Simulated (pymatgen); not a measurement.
# X-ray and neutron powder patterns of ZnIn₂S₄

ZnIn₂S₄ in the trigonal space group R3m; a = 3.850 Å and c = 37.060 Å. The two patterns below are simulations from the same structure, for X-rays of 0.4959 Å and neutrons of 1.1545 Å (without magnetic scattering). The axis Q = 4π sin θ/λ doesn’t depend on the wavelength, so lines of the same planes stand at the same place.

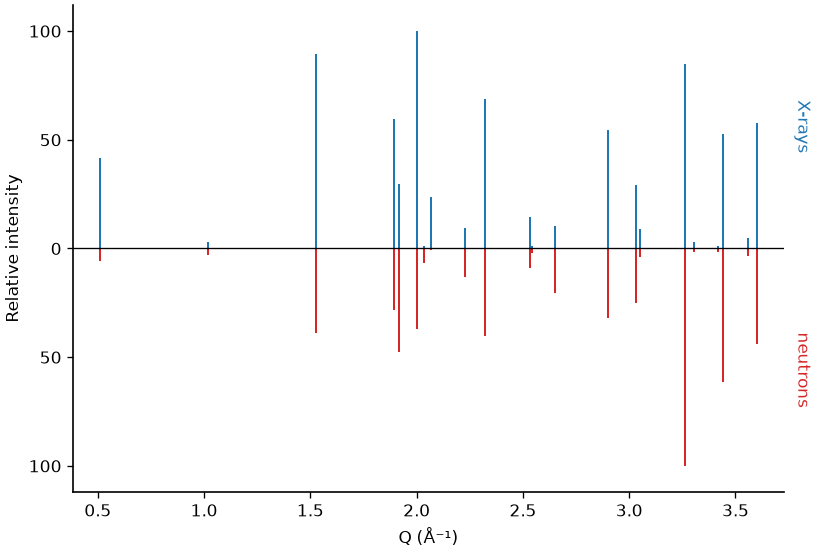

In the range that both cover, (104) (d = 3.137 Å) is the strongest line with X-rays and (110) (d = 1.925 Å) with neutrons. (104) goes from 100 % with X-rays to 37 % with neutrons. X-rays scatter from electrons, so In with 49 of them outweighs S with 16, and the atoms' scattering falls off towards high Q. Neutrons scatter from nuclei, without such a fall-off, and with scattering lengths that have nothing to do with the number of electrons: 4.1 fm for In, 5.7 fm for Zn and 2.8 fm for S. Both patterns are scaled to their strongest line in the range shown; lines under about 0.5 % are missing.

Wall times of the underlying runs (pymatgen, ZnIn2S4), all on 1 thread of Arm Neoverse V2, shared host:

| run | wall time |
| --- | --- |
| X-ray powder pattern | 1.2 s |
| neutron powder pattern | 1.2 s |
